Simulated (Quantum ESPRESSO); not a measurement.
# The O K absorption edge of CSO with and without a core hole

CSO, monoclinic, space group Cm (No. 8); a = 5.201 Å, b = 7.256 Å, c = 4.245 Å and β = 102.7°. The nearest neighbour of the absorbing O atom is C at 1.18 Å. Quantum ESPRESSO's XSpectra gave the spectrum, with LDA and dipole transitions into the empty bands. Each line is drawn as a Lorentzian of 0.4 eV half width that widens to 1.75 eV at 25 eV.

Both curves are for the same site and scaled to the same mean over the first 20 eV, so a change of the whole doesn't show. Each counts energy from its own lowest empty level, which the hole pulls down as well. On this axis features above it can thus move up, and out of the first few eV.

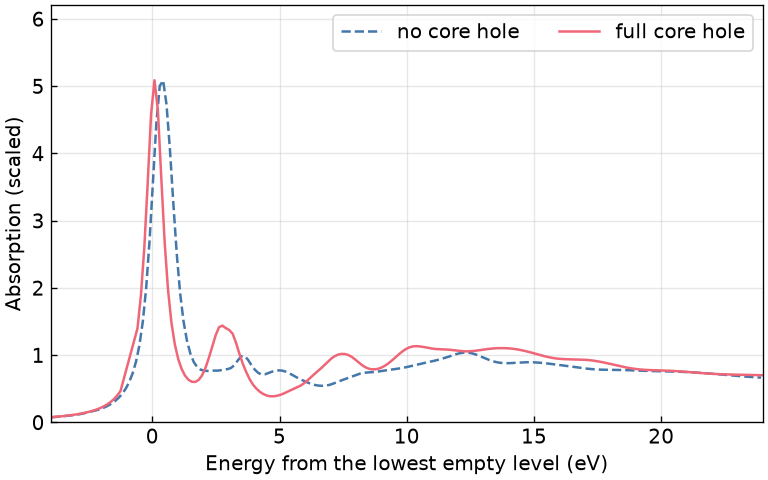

With the hole, the first 6 eV of the scaled curve hold 21 % less weight than without it. Point by point the curves differ by up to 48 % of the greatest height. A strong maximum moves from 0.4 to 0.1 eV. The cell is small for a core hole: its images are 5.9 Å away. Whether CSO takes this structure at room conditions isn't tested here.

Values given without a source come from calculations.

Measured cost of the runs behind these results (LDA, CSO, cutoff 50 Ry), all on 4 MPI ranks of Arm Neoverse V2, shared host:

| program | run | atoms | k-mesh | core hole | wall time |
| --- | --- | --- | --- | --- | --- |
| Quantum ESPRESSO's pw.x | SCF | 3 | 7×7×7 | – | 15 s |
| Quantum ESPRESSO's xspectra.x | absorption spectrum | 3 | 6×6×6 | – | 85 s |
| Quantum ESPRESSO's pw.x | SCF | 9 | 3×3×3 | FCH | 30 s |
| Quantum ESPRESSO's xspectra.x | absorption spectrum | 9 | 4×4×4 | FCH | 2.8 min |

Each time is that of one step. Some steps read the files of earlier runs, which need not all be listed here.

[This study's Quantum ESPRESSO runs used version 7.5.]
